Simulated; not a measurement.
# Co2C: a trial structure relaxed, part 2 of 3

Where does Co2C go from the start given, structure reported for this formula (Pnnm, No. 58)?

DFT PBE, scalar-relativistic, plane waves, PAW.

**3. Rough relaxation on the coarse mesh**

The input, input.yaml:

```yaml
crystal:
  lattice:
    - [4.3707, 0.0, 0.0]
    - [0.0, 4.4465, 0.0]
    - [0.0, 0.0, 2.8969]
  atoms:
    - { symbol: Co, position: [0.742, 0.653, 0.0] }
    - { symbol: Co, position: [0.242, 0.847, 0.5] }
    - { symbol: Co, position: [0.258, 0.347, 0.0] }
    - { symbol: Co, position: [0.758, 0.153, 0.5] }
    - { symbol: C, position: [0.0, 0.0, 0.0] }
    - { symbol: C, position: [0.5, 0.5, 0.5] }
basis:
  ecutwfc: 420
kpoints:
  mp_grid: { grid: [4, 4, 6] }
hamiltonian:
  xc: pbe
scf:
  occupations: { method: gaussian, width: 0.1 }
  lower_state_search: "off"
output:
  forces: true
  stress: true
  eigenvalues: true
relax:
  adjacent_minimum: "off"
  f_tol: 0.04
  max_steps: 70
  cell: { stress_tol: 0.4 }
```

Run with:

```console
> dft run input.yaml --threads 1 --pin off --max-ram 2560MiB --backend cpu --events-out ev --progress --plain --runs-dir out
```

Output:

```text
Warning: RAYON_NUM_THREADS=1 ignored (pool sized by the plan → 1); use --threads N
Engine: dft, x86_64-unknown-linux-gnu
Pseudopotentials: kind: paw
Pseudopotential: Co, paw, valence charge 17, recommended cutoff 420 eV (normal), Co.paw
Pseudopotential: C, paw, valence charge 4, recommended cutoff 420 eV (normal), C.paw
Functional definition: PBE
  parameter kappa = 0.804
  parameter beta = 0.06672455060314922
  exchange = pbe_x(kappa = kappa, mu = beta*pi^2/3)
  correlation = pbe_c(beta = beta)
Crystal: 6 atoms, lattice volume = 56.299 Å³
Basis set: ecut = 420 eV, 1097 PW (Γ), exchange–correlation on 60×60×40 points (8 copies of the dense FFT grid, shifted against one another)
Bands: 46, of which v1, the nominal top of the filled ones, is band 38 counted from 1 (37 counted from 0)
Symmetry: 8 space group operations
Space group: Pnnm (ITA 58), of the structure as read, at distance tolerance 3.8e-5 Å
k-points: 36 of 96
Non-local potential: Co, projectors of the file, l = 0: 3, l = 1: 2, l = 2: 3, l = 3: 1
Non-local potential: C, projectors of the file, l = 0: 2, l = 1: 2, l = 2: 1
PAW form: soft (Blöchl's): semilocal exchange-correlation on the pseudo side does not see the compensation charge
PAW one-centre angular grid: Co, 590 points (default); XC on 64 Gauss nodes
PAW one-centre angular grid: C, 110 points (default); XC on 64 Gauss nodes
Initial density: superposition of atomic densities (neutral atoms: chi_scale 0, normalization atom), corrected by the library's trained network
Initial wavefunctions: pseudopotential atomic-orbital guess
Functional: x = pbe(κ = 0.804, μ = 0.2195149727645171), c = pbe(β = 0.06672455060314922)
SCF iter   1: F=—  HF=-21005.852927 eV  |F-HF|=—  |Δ(HF+E_count)|=         —  Δρ=7.11e-3  dr2=1.11e-2  ethr=1.77e-3  ⟨swp⟩=6.2  Hψ=5452  notcnv=0  defer=4
preconditioner: auto → Kerker (q_TF=auto, 2.868 Å⁻¹)  [metal: Δε(μ)=0.019 eV  Ē_g=6.410 eV  σ=0.100 eV  W_gap=0.11  n_scr=20 (ndim 8)  ℏωp=32.8 eV  f_vac=0.000  D(μ)=4.71/eV (n_scr^D=62)]
SCF iter   2: F=—  HF=-21005.852117 eV  |F-HF|=—  |Δ(HF+E_count)|=   8.10e-4  Δρ=3.19e-3  dr2=2.16e-3  ethr=1.46e-5  ⟨swp⟩=2.1  Hψ=3007  notcnv=0  defer=4
SCF iter   3: F=—  HF=-21005.851788 eV  |F-HF|=—  |Δ(HF+E_count)|=   3.29e-4  Δρ=8.79e-4  dr2=3.41e-4  ethr=2.84e-6  ⟨swp⟩=1.6  Hψ=1719  notcnv=0  defer=4
SCF iter   4: F=—  HF=-21005.851737 eV  |F-HF|=—  |Δ(HF+E_count)|=   5.07e-5  Δρ=2.54e-4  dr2=3.83e-5  ethr=4.48e-7  ⟨swp⟩=2.1  Hψ=2089  notcnv=0  defer=4
SCF iter   5: F=—  HF=-21005.851853 eV  |F-HF|=—  |Δ(HF+E_count)|=   1.16e-4  Δρ=1.05e-4  dr2=4.55e-6  ethr=5.04e-8  ⟨swp⟩=2.2  Hψ=2222  notcnv=0  defer=4
SCF iter   6: F=—  HF=-21005.851852 eV  |F-HF|=—  |Δ(HF+E_count)|=   9.77e-7  Δρ=3.08e-5  dr2=3.42e-7  ethr=5.99e-9  ⟨swp⟩=2.4  Hψ=2336  notcnv=0  defer=4
SCF iter   7: F=-21005.851852 eV  HF=-21005.851852 eV  |F-HF|=4.00e-8  |Δ(HF+E_count)|=   4.48e-9  Δρ=1.62e-5  dr2=9.72e-8  ethr=1.32e-10  ⟨swp⟩=7.6  Hψ=6624  notcnv=0
SCF 1 converged in 7 iterations: F = -21005.851852 eV  dr2 = 9.72e-8
relax step   1: F+E_penalty+E_count = -21005.85185200 eV  Δ(F+E_penalty+E_count) = +0.000e0 eV  max|allowed force component| = 2.123e-1 eV/Å  Δτ_max = 0.0000 Å  P = -8.106 GPa  Ω = 56.299 Å³  (7 SCF iters, dr2 threshold 1.00e-7 eV, accepted)
Crystal: 6 atoms, lattice volume = 55.468 Å³
Basis set: ecut = 420 eV, 1073 PW (Γ), exchange–correlation on 60×60×40 points (8 copies of the dense FFT grid, shifted against one another)
Initial density: handed on by an earlier stage of this run
Initial wavefunctions: those handed on with the density
iter 1 solved again at ethr=1.68e-5 eV; its pass at ethr=3.10e-3 eV (dr2=1.27e-2 eV) is discarded
SCF iter   1: F=—  HF=-21005.892110 eV  |F-HF|=—  |Δ(HF+E_count)|=         —  Δρ=5.15e-3  dr2=1.29e-2  ethr=1.68e-5  ⟨swp⟩=1.0  Hψ=6636  notcnv=0
preconditioner: auto → Kerker (q_TF=auto, 2.875 Å⁻¹)  [metal: Δε(μ)=0.010 eV  Ē_g=6.512 eV  σ=0.100 eV  W_gap=0.05  n_scr=20 (ndim 8)  ℏωp=33.1 eV  f_vac=0.000  D(μ)=4.55/eV (n_scr^D=46)]
SCF iter   2: F=—  HF=-21005.890538 eV  |F-HF|=—  |Δ(HF+E_count)|=   1.57e-3  Δρ=2.20e-3  dr2=3.04e-3  ethr=1.68e-5  ⟨swp⟩=1.0  Hψ=1656  notcnv=0
SCF iter   3: F=—  HF=-21005.889963 eV  |F-HF|=—  |Δ(HF+E_count)|=   5.75e-4  Δρ=4.68e-4  dr2=1.41e-4  ethr=4.01e-6  ⟨swp⟩=2.0  Hψ=1903  notcnv=0
SCF iter   4: F=—  HF=-21005.890010 eV  |F-HF|=—  |Δ(HF+E_count)|=   4.71e-5  Δρ=2.32e-4  dr2=2.28e-5  ethr=1.85e-7  ⟨swp⟩=2.0  Hψ=2365  notcnv=0
SCF iter   5: F=—  HF=-21005.890005 eV  |F-HF|=—  |Δ(HF+E_count)|=   5.04e-6  Δρ=4.27e-5  dr2=1.25e-6  ethr=3.00e-8  ⟨swp⟩=2.1  Hψ=2027  notcnv=0
SCF iter   6: F=-21005.890005 eV  HF=-21005.890005 eV  |F-HF|=8.06e-8  |Δ(HF+E_count)|=   1.75e-7  Δρ=1.81e-5  dr2=1.63e-7  ethr=7.89e-10  ⟨swp⟩=5.0  Hψ=6596  notcnv=0
SCF 2 converged in 6 iterations: F = -21005.890005 eV  dr2 = 1.63e-7
relax step   2: F+E_penalty+E_count = -21005.89000505 eV  Δ(F+E_penalty+E_count) = -3.815e-2 eV  max|allowed force component| = 1.314e-1 eV/Å  Δτ_max = 0.0034 Å  P = -4.243 GPa  Ω = 55.468 Å³  energy of the carried Pulay correction = +1.767e-3 eV  (6 SCF iters, dr2 threshold 6.00e-7 eV, accepted)
Crystal: 6 atoms, lattice volume = 54.575 Å³
Basis set: ecut = 420 eV, 1069 PW (Γ), exchange–correlation on 60×60×40 points (8 copies of the dense FFT grid, shifted against one another)
iter 1 solved again at ethr=2.03e-5 eV; its pass at ethr=3.10e-3 eV (dr2=1.55e-2 eV) is discarded
SCF iter   1: F=—  HF=-21005.908820 eV  |F-HF|=—  |Δ(HF+E_count)|=         —  Δρ=5.79e-3  dr2=1.61e-2  ethr=2.03e-5  ⟨swp⟩=1.1  Hψ=6642  notcnv=0
preconditioner: auto → Kerker (q_TF=auto, 2.883 Å⁻¹)  [metal: Δε(μ)=0.008 eV  Ē_g=6.620 eV  σ=0.100 eV  W_gap=0.05  n_scr=20 (ndim 8)  ℏωp=33.3 eV  f_vac=0.000  D(μ)=4.23/eV (n_scr^D=46)]
SCF iter   2: F=—  HF=-21005.906780 eV  |F-HF|=—  |Δ(HF+E_count)|=   2.04e-3  Δρ=2.55e-3  dr2=4.01e-3  ethr=2.03e-5  ⟨swp⟩=1.0  Hψ=1656  notcnv=0
SCF iter   3: F=—  HF=-21005.905979 eV  |F-HF|=—  |Δ(HF+E_count)|=   8.01e-4  Δρ=5.42e-4  dr2=1.86e-4  ethr=5.28e-6  ⟨swp⟩=2.0  Hψ=1916  notcnv=0
SCF iter   4: F=—  HF=-21005.905997 eV  |F-HF|=—  |Δ(HF+E_count)|=   1.79e-5  Δρ=2.94e-4  dr2=3.64e-5  ethr=2.45e-7  ⟨swp⟩=2.0  Hψ=2374  notcnv=0
SCF iter   5: F=—  HF=-21005.905989 eV  |F-HF|=—  |Δ(HF+E_count)|=   7.70e-6  Δρ=6.03e-5  dr2=1.95e-6  ethr=4.78e-8  ⟨swp⟩=2.1  Hψ=2055  notcnv=0
SCF iter   6: F=-21005.905988 eV  HF=-21005.905989 eV  |F-HF|=1.78e-7  |Δ(HF+E_count)|=   2.92e-7  Δρ=2.49e-5  dr2=2.81e-7  ethr=7.89e-10  ⟨swp⟩=5.4  Hψ=6848  notcnv=0
SCF 3 converged in 6 iterations: F = -21005.905988 eV  dr2 = 2.81e-7
relax step   3: F+E_penalty+E_count = -21005.90598840 eV  Δ(F+E_penalty+E_count) = -1.598e-2 eV  max|allowed force component| = 2.388e-2 eV/Å  Δτ_max = 0.0061 Å  P = +0.349 GPa  Ω = 54.575 Å³  energy of the carried Pulay correction = +3.693e-3 eV  (6 SCF iters, dr2 threshold 6.00e-7 eV, accepted)
Crystal: 6 atoms, lattice volume = 54.570 Å³
iter 1 solved again at ethr=4.10e-7 eV; its pass at ethr=3.10e-3 eV (dr2=3.11e-4 eV) is discarded
SCF iter   1: F=—  HF=-21005.906155 eV  |F-HF|=—  |Δ(HF+E_count)|=         —  Δρ=1.51e-3  dr2=3.04e-4  ethr=4.10e-7  ⟨swp⟩=2.5  Hψ=6608  notcnv=0
preconditioner: auto → Kerker (q_TF=auto, 2.883 Å⁻¹)  [metal: Δε(μ)=0.014 eV  Ē_g=6.622 eV  σ=0.100 eV  W_gap=0.08  n_scr=20 (ndim 8)  ℏωp=33.3 eV  f_vac=0.000  D(μ)=4.12/eV (n_scr^D=46)]
SCF iter   2: F=—  HF=-21005.906145 eV  |F-HF|=—  |Δ(HF+E_count)|=   9.80e-6  Δρ=7.13e-4  dr2=8.50e-5  ethr=4.00e-7  ⟨swp⟩=1.0  Hψ=1656  notcnv=0
SCF iter   3: F=—  HF=-21005.906125 eV  |F-HF|=—  |Δ(HF+E_count)|=   2.04e-5  Δρ=1.11e-4  dr2=6.35e-6  ethr=1.12e-7  ⟨swp⟩=2.0  Hψ=2923  notcnv=0
SCF iter   4: F=—  HF=-21005.906123 eV  |F-HF|=—  |Δ(HF+E_count)|=   1.39e-6  Δρ=4.12e-5  dr2=5.65e-7  ethr=8.35e-9  ⟨swp⟩=2.6  Hψ=2398  notcnv=0
iter 5 did not close the SCF: its close was put off for the readings that it lacked (scf_convergence_deferred on its scf_iter line)
SCF iter   5: F=-21005.906123 eV  HF=-21005.906123 eV  |F-HF|=3.49e-8  |Δ(HF+E_count)|=   1.13e-7  Δρ=1.26e-5  dr2=5.35e-8  ethr=7.43e-10  ⟨swp⟩=2.7  Hψ=2846  notcnv=0
SCF iter   6: F=-21005.906123 eV  HF=-21005.906123 eV  |F-HF|=5.73e-9  |Δ(HF+E_count)|=   6.79e-9  Δρ=5.06e-6  dr2=7.25e-9  ethr=7.04e-11  ⟨swp⟩=1.8  Hψ=5472  notcnv=0
SCF 4 converged in 6 iterations: F = -21005.906123 eV  dr2 = 7.25e-9
relax step   4: F+E_penalty+E_count = -21005.90612328 eV  Δ(F+E_penalty+E_count) = -1.349e-4 eV  max|allowed force component| = 8.558e-3 eV/Å  Δτ_max = 0.0053 Å  P = +0.252 GPa  Ω = 54.570 Å³  energy of the carried Pulay correction = +3.703e-3 eV  (6 SCF iters, dr2 threshold 5.04e-7 eV, accepted)
Initial wavefunctions: pseudopotential atomic-orbital guess (no wavefunctions were taken with the density)
iter 1 solved again at ethr=1.53e-7 eV; its pass at ethr=3.10e-3 eV (dr2=1.16e-4 eV) is discarded
SCF iter   1: F=—  HF=-21005.902869 eV  |F-HF|=—  |Δ(HF+E_count)|=         —  Δρ=2.25e-4  dr2=4.38e-6  ethr=1.53e-7  ⟨swp⟩=3.5  Hψ=9706  notcnv=0
preconditioner: auto → Kerker (q_TF=auto, 2.883 Å⁻¹)  [metal: Δε(μ)=0.015 eV  Ē_g=6.622 eV  σ=0.100 eV  W_gap=0.08  n_scr=20 (ndim 8)  ℏωp=33.3 eV  f_vac=0.000  D(μ)=4.12/eV (n_scr^D=46)]
SCF iter   2: F=—  HF=-21005.902925 eV  |F-HF|=—  |Δ(HF+E_count)|=   5.64e-5  Δρ=1.33e-4  dr2=2.00e-6  ethr=5.77e-9  ⟨swp⟩=2.1  Hψ=2372  notcnv=0
SCF iter   3: F=—  HF=-21005.902925 eV  |F-HF|=—  |Δ(HF+E_count)|=   7.18e-8  Δρ=1.94e-5  dr2=6.09e-8  ethr=2.64e-9  ⟨swp⟩=2.3  Hψ=2220  notcnv=0
SCF iter   4: F=—  HF=-21005.902925 eV  |F-HF|=—  |Δ(HF+E_count)|=   1.30e-8  Δρ=3.50e-6  dr2=2.39e-9  ethr=8.01e-11  ⟨swp⟩=2.1  Hψ=2479  notcnv=0
iter 5 did not close the SCF: its close was put off for the readings that it lacked (scf_convergence_deferred on its scf_iter line)
SCF iter   5: F=-21005.902925 eV  HF=-21005.902925 eV  |F-HF|=4.29e-10  |Δ(HF+E_count)|=   5.83e-9  Δρ=1.62e-6  dr2=8.51e-10  ethr=3.15e-12  ⟨swp⟩=2.0  Hψ=3037  notcnv=0
SCF iter   6: F=-21005.902925 eV  HF=-21005.902925 eV  |F-HF|=0.00e0  |Δ(HF+E_count)|=    0.00e0  Δρ=2.53e-7  dr2=1.67e-11  ethr=1.12e-12  ⟨swp⟩=2.1  Hψ=4961  notcnv=0
SCF 5 converged in 6 iterations: F = -21005.902925 eV  dr2 = 1.67e-11
relax step   5: F+E_penalty+E_count = -21005.90292496 eV  Δ(F+E_penalty+E_count) = +3.198e-3 eV  max|allowed force component| = 8.463e-3 eV/Å  Δτ_max = 0.0000 Å  P = +0.181 GPa  Ω = 54.570 Å³  stress off target by 3.11e-1 GPa  SCF on the basis re-selected at this cell (its energy is not comparable with the rows above)  (6 SCF iters)
basis re-selected at this cell: Δ(F+E_penalty+E_count) = +3.198e-3 eV, ΔP = -0.071 GPa vs the last step (what re-selecting the basis moved, of the pressure what is left beyond the Pulay correction that the steps carried, after the strain that the cell walked since its last selection, with what the two solves' SCF thresholds leave and, on support functions, any second-order correction that the steps lacked; it is no measure of the basis error at this ecutwfc). This SCF's stress stands 3.11e-1 GPa from its target on what of the cell is left free (relax.cell.stress_tol is 4.00e-1 GPa) and its largest allowed force component is 8.46e-3 eV/Å (relax.f_tol is 4.00e-2 eV/Å): within both
SCF converged after 6 iterations
Free energy (F): -21005.902925 eV
Harris-Foulkes:  -21005.902925 eV  (|F-HF|=0.00e0)
Internal energy: -21005.882301 eV  (E = F + TS)
E sigma→0 (E₀):  -21005.892613 eV
Entropy (-TS):   -0.020624 eV (-3.437 meV/atom)
Fermi energy:    17.586543 eV
--- Per-component energies (eV) ---
  E_band       = -980.794270
  E_kinetic    = 1999.176728
  E_local      = -12196.913357  (includes V_loc(G=0)·N_el)
  E_nonlocal   = 1877.189526
  E_hartree    = 5127.536762
  E_xc         = -734.022101
  E_vxc        = -942.709571  (∫ρ·V_xc dr)
  E_paw        = -6261.321699  (= ΣΔE_a)
  E_vpaw       = -1972.611808  (= ΣTr[D̂ρ^β])
  E_aug_tail   = 0.000359  (compensation charges beyond the density's cutoff)
  E_ewald      = -10817.528518
  E_smearing   = -0.020624  (= −TS)
  E_closure    = -0.000000  (closes the sum)
  Σ components = -21005.902925   (vs F -21005.902925, Δ=0.00e0)
--- Forces (eV/Å), atoms counted from 1 ---
  atom   1  Co    -0.00846314    -0.00280245     0.00000000
  atom   2  Co    -0.00846314     0.00280245     0.00000000
  atom   3  Co     0.00846314     0.00280245     0.00000000
  atom   4  Co     0.00846314    -0.00280245     0.00000000
  atom   5  C      0.00000000     0.00000000     0.00000000
  atom   6  C      0.00000000    -0.00000000     0.00000000
  max |Σ_I F_I| component: 3.47e-18 eV/Å
--- Stress (GPa, compression-positive) ---
        0.311262       0.000000       0.000000
        0.000000       0.244525       0.000000
        0.000000       0.000000      -0.013104
  P = ⅓ Tr σ = 0.1809 GPa (1.809 kbar)
--- Band table (eV; the first three rows and the last of 36) ---
  k-point 0: bands = ["-77.3744", "-77.3486", "-77.3431", "-77.3379", "-41.0530", "-40.9301", "-40.9183", "-40.8671", "-40.7270", "-40.6831", "-40.6565", "-40.6478", "-40.4343", "-40.3432", "-40.3195", "-40.3084", "3.3511", "6.0251", "10.4888", "11.0708", "11.9039", "12.4843", "13.0237", "13.5275", "14.1176", "14.2791", "15.2924", "15.5700", "15.5923", "15.8307", "16.0711", "16.1686", "16.2556", "16.3476", "17.0019", "17.1798", "17.5719", "17.6284", "18.3114", "18.9683", "19.1014", "19.2986", "20.2279", "20.7695", "22.8424", "23.2262"]
  k-point 1: bands = ["-77.3716", "-77.3472", "-77.3445", "-77.3379", "-41.0432", "-40.9264", "-40.9238", "-40.8692", "-40.7318", "-40.6915", "-40.6685", "-40.6634", "-40.4258", "-40.3411", "-40.3263", "-40.3111", "3.7263", "6.1040", "10.8912", "11.4233", "11.5243", "12.5670", "13.0148", "13.2222", "13.7736", "14.5760", "15.0343", "15.3465", "15.7058", "15.7138", "15.8682", "16.2556", "16.4496", "16.4699", "17.0198", "17.1398", "17.3839", "17.4710", "18.5720", "18.7143", "19.2286", "19.8111", "20.4201", "20.8922", "22.0649", "23.3721"]
  k-point 2: bands = ["-77.3645", "-77.3488", "-77.3438", "-77.3384", "-41.0169", "-40.9494", "-40.9080", "-40.8765", "-40.7375", "-40.7070", "-40.6983", "-40.6937", "-40.4032", "-40.3457", "-40.3353", "-40.3181", "4.7048", "6.1766", "10.8776", "11.7593", "11.8617", "12.1802", "12.7267", "12.9834", "14.2894", "14.6012", "14.7764", "15.0331", "15.1136", "15.3807", "16.3094", "16.7242", "16.7294", "16.7310", "16.9492", "17.1853", "17.2747", "17.2816", "18.2812", "18.7715", "19.3186", "20.3017", "20.3869", "20.5824", "21.6501", "24.2785"]
  k-point 35: bands = ["-77.3511", "-77.3511", "-77.3451", "-77.3451", "-40.9979", "-40.9979", "-40.8904", "-40.8904", "-40.7219", "-40.7219", "-40.7093", "-40.7093", "-40.3672", "-40.3672", "-40.3246", "-40.3246", "5.8746", "5.8746", "11.1458", "11.1458", "11.8023", "11.8023", "12.9635", "12.9635", "14.4672", "14.4672", "14.7177", "14.7177", "16.0604", "16.0604", "16.3565", "16.3565", "16.7654", "16.7654", "16.9883", "16.9883", "17.2189", "17.2189", "17.7762", "17.7762", "19.2960", "19.2960", "19.5376", "19.5376", "24.8158", "24.8158"]
--- Relaxed structure (4 steps of the walk, 4 accepted, 1 SCFs on fresh bases) ---
  F+E_penalty+E_count = -21005.90292496 eV   max|allowed force component| = 8.463e-3 eV/Å   (the final SCF, on the basis selected at the relaxed cell)
  cell:  # Å, volume = 54.5705 Å³
    - [4.363613873293503, 0.0, 0.0]
    - [0.0, 4.352786855824969, 0.0]
    - [0.0, 0.0, 2.8730543578513887]
  atoms:
    - { symbol: Co, position: [0.7410846164772665, 0.6503652596144485, 0.0] }
    - { symbol: Co, position: [0.2410846164772665, 0.8496347403855515, 0.5] }
    - { symbol: Co, position: [0.2589153835227335, 0.3496347403855516, 0.0] }
    - { symbol: Co, position: [0.7589153835227335, 0.15036525961444833, 0.5] }
    - { symbol: C, position: [-3.3074859785556985e-20, 4.8766543235601226e-20, 0.0] }
    - { symbol: C, position: [0.5, 0.5, 0.5] }
```

Run time: 24 s. Hardware: 1 thread of Intel Xeon Platinum 8375C at 2.90GHz (Ice Lake), shared host; peak memory 0.44 GiB.

Step by step:

| step | energy from step 1 (eV/cell) | largest force component (eV/Å) | pressure (GPa) | volume (Å³) |
| --- | --- | --- | --- | --- |
| 1 | 0.0000 | 0.2123 | -8.11 | 56.30 |
| 2 | -0.0382 | 0.1314 | -4.24 | 55.47 |
| 3 | -0.0541 | 0.0239 | 0.35 | 54.58 |
| 4 | -0.0543 | 0.0086 | 0.25 | 54.57 |
| 5 | -0.0511 | 0.0085 | 0.18 | 54.57 |

Step 1 is the start. Step 5 repeats the geometry before it on a plane-wave basis chosen anew for that cell, so its energy need not be comparable with the rows above.

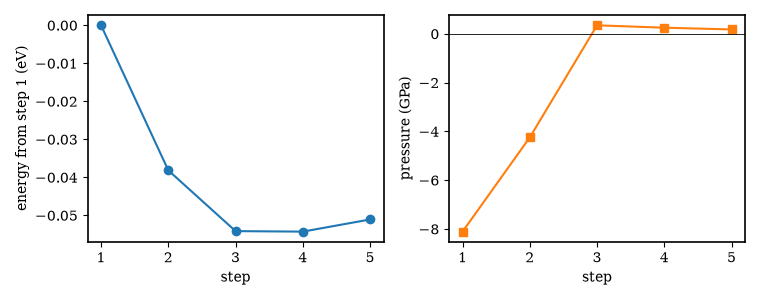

Energy and pressure along the relaxation.

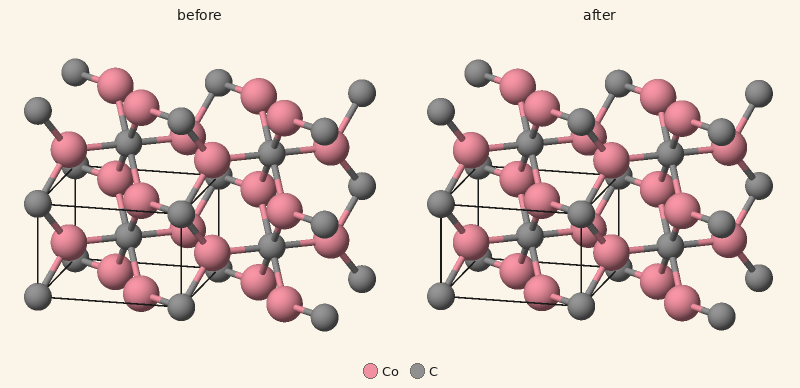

Before and after, at one scale.

|  | before | after | change |
| --- | --- | --- | --- |
| a (Å) | 4.371 | 4.364 | -0.2 % |
| b (Å) | 4.447 | 4.353 | -2.1 % |
| c (Å) | 2.897 | 2.873 | -0.8 % |
| volume (Å³/atom) | 9.38 | 9.10 | -3.1 % |
| shortest distance (Å) | 1.911 | 1.895 | -0.8 % |
| space group (0.01 Å) | Pnnm | Pnnm | same |

Forces and stress were held to the start's 8 operations: a distortion of lower symmetry was not tested.

(Part 2 of 3 ends here.)
